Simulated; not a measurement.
# Run report: NaSiNH3 (charge −1), single-point calculation

- system: NaSiNH3, charge −1
- method: RKS r2SCAN-D4/def2-TZVPPD

The geometry comes from this level: PBE0-D4/def2-TZVPD.

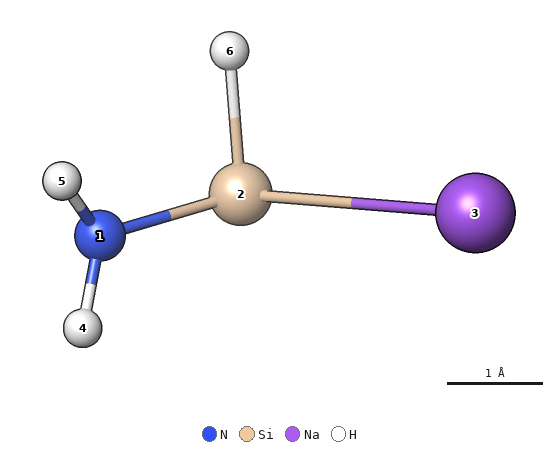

Figure 1. The input geometry (ball-and-stick view, seen at a tilt; atoms are numbered from 1 in the order of the input). Sticks mark near contacts. Bond lengths as drawn: H–N 1.01 Å, H–Si 1.54 Å, Na–Si 3.35 Å and N–Si 1.76 Å.

The input:
```yaml
crystal:
  periodic: [false, false, false]
  atoms:
    - {symbol: N, position_ang: [-0.260085, -0.114644, -1.063122]}
    - {symbol: Si, position_ang: [0.644531, -0.853180, 0.258975]}
    - {symbol: Na, position_ang: [-0.466514, 0.587699, 3.070538]}
    - {symbol: H, position_ang: [-1.205987, -0.419744, -1.229601]}
    - {symbol: H, position_ang: [-0.145949, 0.851335, -1.326470]}
    - {symbol: H, position_ang: [1.793035, 0.172911, 0.218549]}
basis:
  gaussian: {orbitals: "def2-TZVPPD.json"}
total_charge: -1
hamiltonian: {xc: r2scan, dispersion: d4}
```

Run on 2 threads of Intel Xeon @ 2.50GHz, 11 GiB of memory available, shared host.

Launch command:
```bash
dft run in.yaml --threads 2 --pin off --events-out ev --progress --plain --max-ram 4352MiB
```

What the program printed:
```
Functional definition: r2SCAN
  name "r2SCAN"
  cite "Furness, Kaplan, Ning, Perdew & Sun, J. Phys. Chem. Lett. 11, 8208 (2020) doi:10.1021/acs.jpclett.0c02405"
  cite "Furness, Kaplan, Ning, Perdew & Sun, J. Phys. Chem. Lett. 11, 9248 (2020) doi:10.1021/acs.jpclett.0c03077"
  parent r2scan
  parameter k0 = 0.174
  parameter k1 = 0.065
  parameter a1 = 4.9479
  exchange = r2scan_x(k0 = k0, k1 = k1, a1 = a1)
  correlation = r2scan_c
979 factors; their error is unknown
mean field evaluation 1: about -13829.4159 eV, gradient 2.2e1 eV
mean field evaluation 2: about -13824.2918 eV, gradient 3.5e1 eV
mean field evaluation 4: about -13830.2648 eV, gradient 1.0e1 eV
mean field evaluation 8: about -13831.1461 eV, gradient 7.2e-2 eV
mean field evaluation 16: about -13831.1245 eV, gradient 1.3e-4 eV
mean field -13831.12454464 eV, -508.2844519426 hartree, gradient 4.8e-5 eV, S^2 0.000000; 1 other end points of the search recorded, 0 dependent functions left out
reference -13831.12457954 eV, -508.2844532251 hartree; 18, 18 occupied and 153, 153 virtual orbitals, 979 factors
Total energy: -13831.17019822 eV, -508.2861296809 hartree
```

Results in brief:

```csv
quantity,value
outcome,converged
total energy,−13831.1702 eV
mean-field energy,−13831.1246 eV
dispersion energy,−0.0456 eV
SCF solution under orbital rotations,stable
wall time,6 s (CPU time 11 s)
peak memory,0.25 GiB
```
